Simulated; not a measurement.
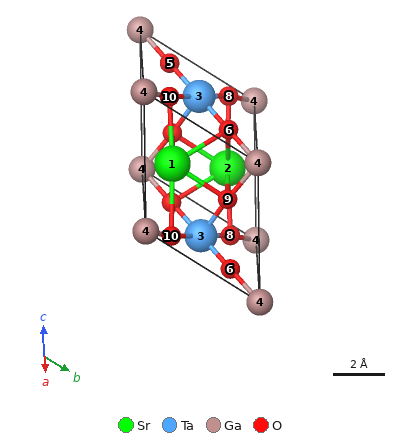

The structure (ball-and-stick view of the cell of the calculation, seen at an oblique angle; atoms are numbered from 1 in the order of the input).

# Single-point calculation, with input and output: Sr2TaGaO6

The run: single-point calculation of Sr2TaGaO6 (I4/m, 10 atoms in the cell). Method and program: DFT, PBE, plane waves, PAW, no spin polarisation.

The structure derives from an entry of the Crystallography Open Database. Figures and captions count atoms from 1; the log counts them from 0 in places.

The input:
```yaml
crystal:
  lattice:
    - [-2.787695, 2.787695, 3.94745]
    - [2.787695, -2.787695, 3.94745]
    - [2.787695, 2.787695, -3.94745]
  atoms:
    - { symbol: Sr, position: [0.75, 0.25, 0.5] }
    - { symbol: Sr, position: [0.25, 0.75, 0.5] }
    - { symbol: Ta, position: [0.5, 0.5, 0.0] }
    - { symbol: Ga, position: [0.0, 0.0, 0.0] }
    - { symbol: O, position: [0.2499, 0.2499, 0.0] }
    - { symbol: O, position: [0.7501, 0.7501, 0.0] }
    - { symbol: O, position: [0.2327, 0.2671, 0.4998] }
    - { symbol: O, position: [0.2671, 0.7673, 0.0344] }
    - { symbol: O, position: [0.7673, 0.7329, 0.5002] }
    - { symbol: O, position: [0.7329, 0.2327, 0.9656] }
basis:
  ecutwfc: 420
kpoints:
  mp_grid: { grid: [4, 4, 4] }
hamiltonian:
  xc: pbe
scf:
  occupations: { method: gaussian, width: 0.1 }
output:
  forces: true
  stress: true
  eigenvalues: true
```

Hardware: 2 threads of AMD EPYC (Zen 5), 32 GiB of memory available, shared host.

Run as:
```bash
dft run input.yaml --threads 2 --pin off --max-ram 5120MiB --backend cpu --events-out ev --progress --plain --runs-dir out
```

The program's output:
```
Engine: dft, x86_64-unknown-linux-gnu
Pseudopotentials: kind: paw
Pseudopotential: Sr, paw, valence charge 10, recommended cutoff 420 eV (normal), Sr.paw
Pseudopotential: Ta, paw, valence charge 13, recommended cutoff 420 eV (normal), Ta.paw
Pseudopotential: Ga, paw, valence charge 13, recommended cutoff 420 eV (normal), Ga.paw
Pseudopotential: O, paw, valence charge 6, recommended cutoff 420 eV (normal), O.paw
Functional definition: PBE
  parameter kappa = 0.804
  parameter beta = 0.06672455060314922
  exchange = pbe_x(kappa = kappa, mu = beta*pi^2/3)
  correlation = pbe_c(beta = beta)
Crystal: 10 atoms, lattice volume = 122.706 Å³
Basis set: ecut = 420 eV, 2421 PW (Γ), exchange–correlation on 80×80×80 points (8 copies of the dense FFT grid, shifted against one another)
Bands: 51, of which v1, the nominal top of the filled ones, is band 41 counted from 1 (40 counted from 0)
Symmetry: 8 space group operations
Space group: I4/m (ITA 87), of the structure as read, at distance tolerance 5.0e-5 Å
k-points: 14 of 64
Non-local potential: Sr, projectors of the file, l = 0: 3, l = 1: 2, l = 2: 2
Non-local potential: Ta, projectors of the file, l = 0: 3, l = 1: 2, l = 2: 2, l = 3: 1
Non-local potential: Ga, projectors of the file, l = 0: 2, l = 1: 2, l = 2: 3, l = 3: 1
Non-local potential: O, projectors of the file, l = 0: 2, l = 1: 2, l = 2: 1
PAW form: soft (Blöchl's): semilocal exchange-correlation on the pseudo side does not see the compensation charge
PAW one-centre angular grid: Sr, 110 points (default); XC on 64 Gauss nodes
PAW one-centre angular grid: Ta, 590 points (default); XC on 64 Gauss nodes
PAW one-centre angular grid: Ga, 590 points (default); XC on 64 Gauss nodes
PAW one-centre angular grid: O, 110 points (default); XC on 64 Gauss nodes
Initial density: superposition of atomic densities (neutral atoms: chi_scale 0, normalization atom), corrected by the library's trained network
Initial wavefunctions: pseudopotential atomic-orbital guess
Functional: x = pbe(κ = 0.804, μ = 0.2195149727645171), c = pbe(β = 0.06672455060314922)
SCF iter   1: F=—  HF=-24220.919915 eV  |F-HF|=—  |Δ(HF+E_count)|=         —  Δρ=8.63e-4  dr2=6.51e-4  ethr=1.77e-3  ⟨swp⟩=10.8  Hψ=3804  notcnv=0  defer=3
preconditioner: auto → Resta (q_TF=auto, 2.551 Å⁻¹)  ε∞=4.5  [insulator: Δε(μ)=4.095 eV  Ē_g=15.030 eV  σ=0.100 eV  W_gap=1.00  n_scr=26 (ndim 8)  ℏωp=28.0 eV  f_vac=0.000  D(μ)=0.00/eV (n_scr^D=0)  ε∞_Penn≈4.5]
SCF iter   2: F=—  HF=-24220.922247 eV  |F-HF|=—  |Δ(HF+E_count)|=   2.33e-3  Δρ=7.04e-4  dr2=5.82e-4  ethr=7.94e-7  ⟨swp⟩=3.2  Hψ=1610  notcnv=0  defer=3
SCF iter   3: F=—  HF=-24220.922263 eV  |F-HF|=—  |Δ(HF+E_count)|=   1.64e-5  Δρ=3.70e-4  dr2=1.55e-4  ethr=7.09e-7  ⟨swp⟩=2.0  Hψ=858  notcnv=0
automatic band count: iteration 3 solves 50 bands in place of 51: the levels show a gap, and the empty bands left out lie too high to hold charge; the band table lists the bands solved (type scf.n_extra_bands for more)
SCF iter   4: F=—  HF=-24220.922395 eV  |F-HF|=—  |Δ(HF+E_count)|=   1.32e-4  Δρ=1.67e-4  dr2=4.10e-5  ethr=1.89e-7  ⟨swp⟩=2.9  Hψ=1179  notcnv=0
SCF iter   5: F=—  HF=-24220.922429 eV  |F-HF|=—  |Δ(HF+E_count)|=   3.38e-5  Δρ=3.95e-5  dr2=2.18e-6  ethr=5.01e-8  ⟨swp⟩=2.1  Hψ=1056  notcnv=0
SCF iter   6: F=—  HF=-24220.922427 eV  |F-HF|=—  |Δ(HF+E_count)|=   1.28e-6  Δρ=1.78e-5  dr2=2.67e-7  ethr=2.66e-9  ⟨swp⟩=2.0  Hψ=1101  notcnv=0
SCF iter   7: F=—  HF=-24220.922428 eV  |F-HF|=—  |Δ(HF+E_count)|=   2.73e-7  Δρ=8.24e-6  dr2=1.11e-7  ethr=1.22e-10  ⟨swp⟩=10.3  Hψ=3100  notcnv=0
SCF iter   8: F=-24220.922428 eV  HF=-24220.922428 eV  |F-HF|=2.21e-8  |Δ(HF+E_count)|=   2.18e-8  Δρ=4.00e-6  dr2=2.66e-8  ethr=1.22e-10  ⟨swp⟩=4.6  Hψ=2107  notcnv=0
SCF 1 converged in 8 iterations: F = -24220.922428 eV  dr2 = 2.66e-8
  greatest PAW one-centre occupation: 0.999 electrons in one spin orbital (limit 2), on the Ta atom at site 2 (counted from 0), in its partial waves of l = 0
```

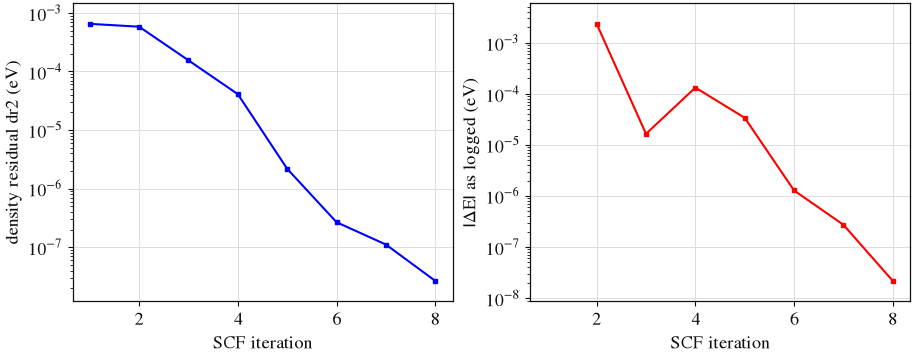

Convergence of the self-consistent field: density residual dr2 and size of the energy change against the SCF iteration. The residual falls at every step.

```
SCF converged after 8 iterations
Free energy (F): -24220.922428 eV
Harris-Foulkes:  -24220.922428 eV  (|F-HF|=2.21e-8)
Internal energy: -24220.922428 eV  (E = F + TS)
E sigma→0 (E₀):  -24220.922428 eV
Fermi energy:    12.097604 eV
--- Per-component energies (eV) ---
  E_band       = -232.561281
  E_kinetic    = 2032.007830
  E_local      = -5626.664693  (includes V_loc(G=0)·N_el)
  E_nonlocal   = 1141.348559
  E_hartree    = 2108.819465
  E_xc         = -1080.361445
  E_vxc        = -1156.328392  (∫ρ·V_xc dr)
  E_paw        = -16735.865207  (= ΣΔE_a)
  E_vpaw       = -840.584939  (= ΣTr[D̂ρ^β])
  E_aug_tail   = 0.014585  (compensation charges beyond the density's cutoff)
  E_ewald      = -6060.221522
  E_smearing   = -0.000000  (= −TS)
  E_closure    = -0.000000  (closes the sum)
  Σ components = -24220.922428   (vs F -24220.922428, Δ=0.00e0)
--- Forces (eV/Å), atoms counted from 1 ---
  atom   1  Sr     0.00000000     0.00000000     0.00000000
  atom   2  Sr     0.00000000     0.00000000     0.00000000
  atom   3  Ta    -0.00000000     0.00000000     0.00000000
  atom   4  Ga    -0.00000000     0.00000000     0.00000000
  atom   5  O      0.00000000     0.00000000    -0.03761802
  atom   6  O      0.00000000     0.00000000     0.03761802
  atom   7  O      0.04443038    -0.07315713     0.00000000
  atom   8  O      0.07315713     0.04443038    -0.00000000
  atom   9  O     -0.04443038     0.07315713     0.00000000
  atom  10  O     -0.07315713    -0.04443038    -0.00000000
  max |Σ_I F_I| component: 1.39e-17 eV/Å
--- Stress (GPa, compression-positive) ---
        5.163859      -0.000000       0.000000
        0.000000       5.163859       0.000000
        0.000000       0.000000       5.482363
  P = ⅓ Tr σ = 5.2700 GPa (52.700 kbar)
--- Band table (eV; the first three rows and the last of 14) ---
  k-point 0: bands = ["-57.1379", "-23.7917", "-23.7863", "-23.7863", "-22.6406", "-22.5859", "-7.7473", "-6.7089", "-6.6712", "-6.1696", "-6.1696", "-6.1660", "-4.8966", "-4.8966", "-4.8270", "-4.6343", "-4.6207", "-4.6207", "-2.4617", "-2.4614", "-2.4614", "-2.3255", "-2.3196", "3.1161", "6.5058", "6.5058", "6.5072", "6.5879", "6.5917", "6.5917", "6.9737", "6.9794", "8.9199", "8.9347", "8.9347", "9.4789", "9.4869", "9.4869", "9.9654", "10.0449", "10.0449", "14.1503", "14.1503", "14.1788", "15.2707", "15.4856", "15.6686", "16.7741", "16.7916", "16.7916"]
  k-point 1: bands = ["-57.1379", "-23.7919", "-23.7904", "-23.7866", "-22.6256", "-22.5940", "-7.7424", "-6.8165", "-6.6622", "-6.4367", "-6.4043", "-6.3331", "-4.7277", "-4.6178", "-4.6087", "-4.5673", "-4.5088", "-4.3943", "-2.4715", "-2.4659", "-2.4657", "-2.3237", "-2.2333", "3.5502", "5.3160", "6.0770", "6.4596", "6.4651", "6.8670", "6.8763", "6.9723", "7.9520", "8.4821", "8.5970", "8.6200", "8.8158", "9.1596", "9.1817", "9.5018", "9.5140", "10.0161", "14.2341", "14.7284", "14.7457", "16.1062", "16.3784", "16.5363", "17.0595", "17.8089", "17.8394"]
  k-point 2: bands = ["-57.1379", "-23.7944", "-23.7922", "-23.7869", "-22.6108", "-22.6022", "-7.8452", "-7.0154", "-6.6334", "-6.6060", "-6.5785", "-6.1859", "-4.5963", "-4.5915", "-4.5477", "-4.3041", "-4.2474", "-4.1986", "-2.4842", "-2.4715", "-2.4715", "-2.3626", "-2.3232", "3.2290", "5.6542", "6.6173", "6.6182", "6.9386", "6.9773", "6.9810", "7.0854", "7.0955", "7.9451", "8.0872", "8.4858", "8.5574", "8.5639", "8.6335", "9.1077", "9.1110", "9.9821", "14.3356", "14.9473", "15.3269", "15.6614", "17.3587", "17.5142", "17.7994", "18.0184", "18.2342"]
  k-point 13: bands = ["-57.1379", "-23.7997", "-23.7868", "-23.7868", "-22.6107", "-22.6024", "-7.8523", "-7.0267", "-6.6281", "-6.5712", "-6.5712", "-6.1983", "-4.6057", "-4.6057", "-4.5384", "-4.2959", "-4.2959", "-4.1684", "-2.4836", "-2.4716", "-2.4716", "-2.3632", "-2.3231", "3.2398", "5.6578", "6.6200", "6.6200", "6.9670", "6.9766", "6.9766", "7.0728", "7.0754", "7.9477", "8.1942", "8.4911", "8.4911", "8.5544", "8.5544", "9.1446", "9.1446", "9.9555", "14.3486", "15.3117", "15.3359", "15.3359", "17.2785", "17.3501", "17.7741", "18.0218", "18.3739"]
```

Results in brief:

| quantity | value |
| --- | --- |
| outcome | converged |
| space group (tolerance 0.01 Å) | I4/m (87) |
| electrons treated | 82 |
| free energy | −24220.9224 eV |
| Fermi energy | 12.098 eV |
| gap on the k-point mesh | 4.11 eV |
| pressure | 5.27 GPa |
| largest force (length of the vector) | 0.086 eV/Å |
| wall time | 1 s (CPU time 1.9 s) |
| peak memory | 0.52 GiB |

Remarks:

These settings are looser than, or depart from, a standard set-up, so the numbers are not reference values for this system. The k-point mesh is coarse (a preliminary or cheap run), so energies and forces are approximate. Spin–orbit coupling is left out, which matters for Ta.
